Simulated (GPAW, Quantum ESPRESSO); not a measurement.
## Near-edge structure at the Cu L₃ edge of CuSe2 (Pnnm)

What does one-electron theory with a core hole give for the Cu L₃ edge of CuSe2 (Pnnm)?

Calculated with GPAW 26.7.0; X-ray absorption from dipole matrix elements to empty bands, plane-wave PAW LDA.

### 1. Set-up

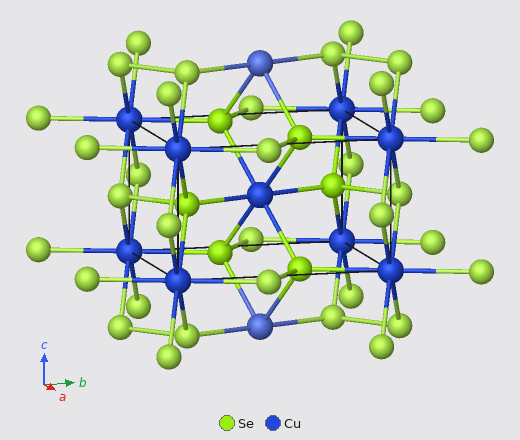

The cell as given, slightly off an axis (selenium green, copper blue). Some periodic images of atoms are drawn too.

Coordinates:

```cif
data_structure
_symmetry_space_group_name_H-M 'Pnnm'
_symmetry_Int_Tables_number 58
_cell_length_a 5.0252
_cell_length_b 6.1941
_cell_length_c 3.7447
_cell_angle_alpha 90.000
_cell_angle_beta 90.000
_cell_angle_gamma 90.000
_cell_volume 116.56
loop_
_atom_site_label
_atom_site_type_symbol
_atom_site_symmetry_multiplicity
_atom_site_Wyckoff_symbol
_atom_site_fract_x
_atom_site_fract_y
_atom_site_fract_z
_atom_site_occupancy
Se1 Se 4 g 0.68350 0.11510 0.50000 1
Cu1 Cu 2 a 0.50000 0.50000 0.50000 1
```

### 2. Ground state of the crystal

A plain self-consistent run shows whether there is a gap, which decides the set-up of the core-hole run.

Contents of scf.py:

```python
import numpy as np
from ase import Atoms
from ase.parallel import parprint, paropen
from gpaw import GPAW, PW, FermiDirac, Mixer, MixerDif, setup_paths
from gpaw.test import gen
setup_paths.insert(0, '.')
gen('Cu', name='nch2p', xcname='LDA', corehole=(2, 1, 0), write_xml=True)
from gpaw.mpi import world
world.barrier()

atoms = Atoms('Se4Cu2',
    cell=[[5.0252, 0, 0],
     [0, 6.1941, 0],
     [0, 0, 3.7447]],
    scaled_positions=[[0.6835, 0.1151, 0.5],
     [0.3165, 0.8849, 0.5],
     [0.1835, 0.3849, 0],
     [0.8165, 0.6151, 0],
     [0.5, 0.5, 0.5],
     [0, 0, 0]],
    pbc=True)
atoms.calc = calc = GPAW(legacy_gpaw=True, mode=PW(500, force_complex_dtype=True), xc='LDA', setups={4: 'nch2p'},
    kpts={'size': (5, 4, 7), 'gamma': True}, occupations=FermiDirac(0.05),
    charge=0, mixer=Mixer(0.1, 5, 50), maxiter=150,
    convergence={'density': 0.0001, 'eigenstates': 1e-6}, txt='scf.txt')
energy = atoms.get_potential_energy() + calc.get_reference_energy()
ef = calc.get_fermi_level()
out = dict(energy=energy, fermi=ef, forces=atoms.get_forces().tolist())
parprint(f'all-electron energy {energy:.4f} eV, Fermi level {ef:.4f} eV')
ev = np.array([[calc.get_eigenvalues(k, s) for k in range(len(calc.get_ibz_k_points()))] for s in range(calc.get_number_of_spins())])
out['homo'], out['lumo'], out['counts'] = ev[ev < ef].max(), ev[ev > ef].min(), sorted(set((ev < ef).sum((0, 2)).tolist()))
out['filled'] = (ev[:, 0] < ef).sum(1).tolist()
import json
with paropen('out.json', 'w') as f:
    json.dump(out, f)
```

The run is started by

```sh
$ OMP_NUM_THREADS=1 mpirun -n 4 gpaw python scf.py
```

Numbers of over 12 decimals in the logs are rounded to 6 here.

Log:

```text
Input parameters:
  convergence: {density: 0.0001,
                eigenstates: 1e-06}
  kpts: {gamma: True,
         size: (5, 4, 7)}
  maxiter: 150
  mixer: {backend: pulay,
          beta: 0.1,
          method: separate,
          nmaxold: 5,
          weight: 50}
  mode: {ecut: 500.0,
         force_complex_dtype: True,
         name: pw}
  occupations: {fixmagmom: False,
                name: fermi-dirac,
                width: 0.05}
  setups: {4: nch2p}

Initialize ...

[... PAW data sets ...]

Reference energy: -353970.888662  # eV

Spin-paired calculation

[... convergence settings ...]
Symmetries present (total): 4
  [... symmetry matrices ...]

140 k-points: 5 x 4 x 7 Monkhorst-Pack grid + [0.000000,1/8,0.000000]
44 k-points in the irreducible part of the Brillouin zone
       k-points in crystal coordinates                weights
   0:     0.00000000    0.00000000    0.00000000          1/140
   1:     0.00000000    0.00000000    0.14285714          2/140
   2:     0.00000000    0.00000000    0.28571429          2/140
   3:     0.00000000    0.00000000    0.42857143          2/140
   4:     0.00000000    0.25000000    0.00000000          2/140
   5:     0.00000000    0.25000000    0.14285714          4/140
   6:     0.00000000    0.25000000    0.28571429          4/140
   7:     0.00000000    0.25000000    0.42857143          4/140
   8:     0.00000000    0.50000000    0.00000000          1/140
   9:     0.00000000    0.50000000    0.14285714          2/140
          ...
  43:     0.40000000    0.50000000    0.42857143          4/140

Wave functions: Plane wave expansion
  Cutoff energy: 500.000 eV
  Number of coefficients (min, max): 2936, 2985
  Pulay-stress correction: 0.000000 eV/Ang^3 (de/decut=0.000000)
  Using FFTW library
  Wavefunction extrapolation:
    Improved wavefunction reuse through dual PAW basis

Occupation numbers: Fermi-Dirac:
  width: 0.0500  # eV

Eigensolver
   Davidson(niter=2)

Densities:
  Coarse grid: 27*32*20 grid
  Fine grid: 54*64*40 grid
  Total Charge: 0.000000

Density mixing:
  Method: separate
  Backend: pulay
  Linear mixing parameter: 0.1
  old densities: 5
  Width of damping distribution: 1.1
  Damping of long wavelength oscillations: 50

[... Hamiltonian set-up ...]
Number of atoms: 6
Number of atomic orbitals: 34
Number of bands in calculation: 32
Number of valence electrons: 46
Bands to converge: occupied

... initialized

Initializing position-dependent things.

Density initialized from atomic densities
Creating initial wave functions:
  32 bands from LCAO basis set

Positions:
   0 Se     3.434724    0.712941    1.872350    ( 0.0000,  0.0000,  0.0000)
   1 Se     1.590476    5.481159    1.872350    ( 0.0000,  0.0000,  0.0000)
   2 Se     0.922124    2.384109    0.000000    ( 0.0000,  0.0000,  0.0000)
   3 Se     4.103076    3.809991    0.000000    ( 0.0000,  0.0000,  0.0000)
   4 Cu     2.512600    3.097050    1.872350    ( 0.0000,  0.0000,  0.0000)
   5 Cu     0.000000    0.000000    0.000000    ( 0.0000,  0.0000,  0.0000)

Unit cell:
           periodic     x           y           z      points  spacing
  1. axis:    yes    5.025200    0.000000    0.000000    27     0.1861
  2. axis:    yes    0.000000    6.194100    0.000000    32     0.1936
  3. axis:    yes    0.000000    0.000000    3.744700    20     0.1872

  Lengths:   5.025200   6.194100   3.744700
  Angles:   90.000000  90.000000  90.000000

Effective grid spacing dv^(1/3) = 0.1889

iter:   1   -28.640724
iter:   2   -26.884866   -1.31  -1.24
iter:   3   -26.626926   -1.42  -1.36
iter:   4   -26.533799   -2.67  -1.47
iter:   5   -26.506966   -2.67  -1.73
iter:   6   -26.503011   -2.93  -2.34
iter:   7   -26.498800c  -3.74  -2.73
iter:   8   -26.498661c  -4.49  -2.99
iter:   9   -26.498821c  -4.58  -3.08
iter:  10   -26.498601c  -5.05  -3.45
iter:  11   -26.498588c  -5.63  -3.96
iter:  12   -26.498589c  -6.97c -4.03c

Converged after 12 iterations.

Dipole moment: (-0.000000, 0.000000, 0.000000) |e|*Ang

Energy contributions relative to reference atoms: (reference = -353970.888662)

Kinetic:         +3.277288
Potential:       -7.041256
External:        +0.000000
XC:             -22.713208
Entropy (-ST):   -0.022810
Local:           -0.010007
SIC:             +0.000000
--------------------------
Free energy:    -26.509993
Extrapolated:   -26.498589

Showing only first 2 kpts
 Kpt  Band  Eigenvalues  Occupancy
  0    21      7.33135    0.00000
  0    22      7.35031    0.00000
  0    23      7.65583    0.00000
  0    24      8.31440    0.00000

  1    21      6.77808    0.00658
  1    22      6.83935    0.00194
  1    23      7.16013    0.00000
  1    24      8.32228    0.00000

Fermi level: 6.49241

No gap
No difference between direct/indirect transitions

Forces in eV/Ang:
  0 Se    0.31776    0.11953    0.00000
  1 Se   -0.31776   -0.11953    0.00000
  2 Se    0.31777   -0.11954    0.00000
  3 Se   -0.31777    0.11954    0.00000
  4 Cu    0.00000    0.00000    0.00000
  5 Cu    0.00000    0.00000    0.00000
Scalar-relativistic atomic LDA calculation for Cu (Copper, Z=29)
Core hole in 2p state (2p occupation: 6.0)
600 radial gridpoints.
|------------------------------------------------|
|------------------------------------------------|
[... the atom generator's iteration count ...]

Energy contributions:
-------------------------
Kinetic:    +1675.285700
XC:           -64.895881
Potential:  -3262.312180
-------------------------
Total:      -1651.922361

state      eigenvalue         ekin         rmax
-----------------------------------------------
1s^2.0 :  -324.467727   418.664247        0.034
2s^2.0 :   -38.956231    78.634526        0.197
2p^6.0 :   -33.679353    76.825479        0.158
3s^2.0 :    -4.193271    17.288793        0.614
3p^6.0 :    -2.647366    15.189343        0.619
3d^10.0:    -0.195673     9.285239        0.600
4s^1.0 :    -0.178486     1.169252        2.257
4p^0.0 :    -0.028757     0.396770        3.504
-----------------------------------------------
(units: Bohr and Hartree)

Generating PAW setup
Kinetic energy of the core from tauc = 1596.294566
Cutoffs:
rc(s)=2.200
rc(p)=2.200
rc(d)=2.000
rc(vbar)=1.800
rc(comp)=2.000
rc(nct)=2.200

Kinetic energy of the core states: 1581.264061
Charge: 0.0
Core electrons: 18.0
Valence electrons: 11.0
Pseudo-core charge: 0.387458
Shape function alpha=2.500
Pseudo-electron charge 4.216968
state    eigenvalue         norm
--------------------------------
4s(1) :    -0.178486     1.057125
*s    :     0.821514
4p(0) :    -0.028757     1.001617
*p    :     0.971243
3d(10):    -0.195673     0.277238
*d    :     0.804327
--------------------------------

Diagonalizing with gridspacing h=0.050

state   all-electron     PAW
-------------------------------
4s:      -0.178486    -0.178572
4p:      -0.028757    -0.028678
3d:      -0.195673    -0.196155
*f:                    0.071609
-------------------------------
all-electron energy -353997.3873 eV, Fermi level 6.4924 eV
```

The job ended after 21 s (4 MPI ranks of Arm Neoverse V1, shared host; peak memory 0.22 GiB).

The mesh shows no gap, so the system is treated as a metal and the core electron is put at the Fermi level (neutral cell).

### 3. Supercell without a hole, the energy reference

The photon energy needs a difference of total energies, so the cell and mesh of the coming hole run are first run without a hole.

scf.py: that of step 2 with these lines changed.

```diff
@@ -10,15 +10,21 @@
 
-atoms = Atoms('Se4Cu2',
-    cell=[[5.0252, 0, 0],
-     [0, 6.1941, 0],
-     [0, 0, 3.7447]],
-    scaled_positions=[[0.6835, 0.1151, 0.5],
-     [0.3165, 0.8849, 0.5],
-     [0.1835, 0.3849, 0],
-     [0.8165, 0.6151, 0],
-     [0.5, 0.5, 0.5],
-     [0, 0, 0]],
+atoms = Atoms('Se8Cu4',
+    cell=[[-5.0252, 0, -3.7447],
+     [5.0252, 0, -3.7447],
+     [0, -6.1941, -3.7447]],
+    scaled_positions=[[0.4658, 0.1493, 0.8849],
+     [0.9658, 0.6493, 0.8849],
+     [0.0342, 0.3507, 0.1151],
+     [0.5342, 0.8507, 0.1151],
+     [0.1007, 0.2842, 0.6151],
+     [0.6007, 0.7842, 0.6151],
+     [0.8993, 0.7158, 0.3849],
+     [0.3993, 0.2158, 0.3849],
+     [0.75, 0.25, 0.5],
+     [0.25, 0.75, 0.5],
+     [0, 0, 0],
+     [0.5, 0.5, 0]],
     pbc=True)
-atoms.calc = calc = GPAW(legacy_gpaw=True, mode=PW(500, force_complex_dtype=True), xc='LDA', setups={4: 'nch2p'},
-    kpts={'size': (5, 4, 7), 'gamma': True}, occupations=FermiDirac(0.05),
+atoms.calc = calc = GPAW(legacy_gpaw=True, mode=PW(500, force_complex_dtype=True), xc='LDA', setups={8: 'nch2p'},
+    kpts={'size': (3, 3, 3), 'gamma': True}, occupations=FermiDirac(0.1),
     charge=0, mixer=Mixer(0.1, 5, 50), maxiter=150,
```

Log:

```text
Input parameters:
  convergence: {density: 0.0001,
                eigenstates: 1e-06}
  kpts: {gamma: True,
         size: (3, 3, 3)}
  maxiter: 150
  mixer: {backend: pulay,
          beta: 0.1,
          method: separate,
          nmaxold: 5,
          weight: 50}
  mode: {ecut: 500.0,
         force_complex_dtype: True,
         name: pw}
  occupations: {fixmagmom: False,
                name: fermi-dirac,
[...]
warnings.warn('Using symmetrized grid: ({},{},{}).\n'.format(*N_c))
<dir> UserWarning: Using symmetrized grid: (40,40,40).

  warnings.warn('Using symmetrized grid: ({},{},{}).\n'.format(*N_c))
<dir> UserWarning: Initial realspace grid (35,35,40) inconsistent with symmetries.
  warnings.warn(
<dir> UserWarning: Using symmetrized grid: (40,40,40).

  warnings.warn('Using symmetrized grid: ({},{},{}).\n'.format(*N_c))
all-electron energy -707994.7591 eV, Fermi level 6.4653 eV
[key lines of the parts left out:]
Converged after 12 iterations.
Dipole moment: (0.000000, -0.000000, -0.000000) |e|*Ang
Free energy:    -53.073830
Fermi level: 6.46533
```

It took 35 s on 4 MPI ranks; peak memory 0.26 GiB.

Reference energy: -707994.759 eV with the cores included.

[end of part 1 of 2]

[Banner, clock and machine lines of the logs are left out without a mark of their own.]

[Logs are printed without paths, hosts, clocks, repeated set-up lines and the standing remarks that a program may print on its own settings, such as how far it seeks lower states.]

[Hosts, paths, dates, database ids (printed as entryN), source tags and the programs' standing remarks are cut or masked in the printed files.]

[Lists of maxima count a maximum above −3 eV only where it reaches 4 % of the highest in the window and stands out from its surroundings by 2 % of it (1.5 % where it reaches 55 %); shoulders and weaker maxima are passed over, and of the rest the first, up to two pre-edge ones and the few strongest are named.]

[This study's Quantum ESPRESSO runs used version 7.5.]
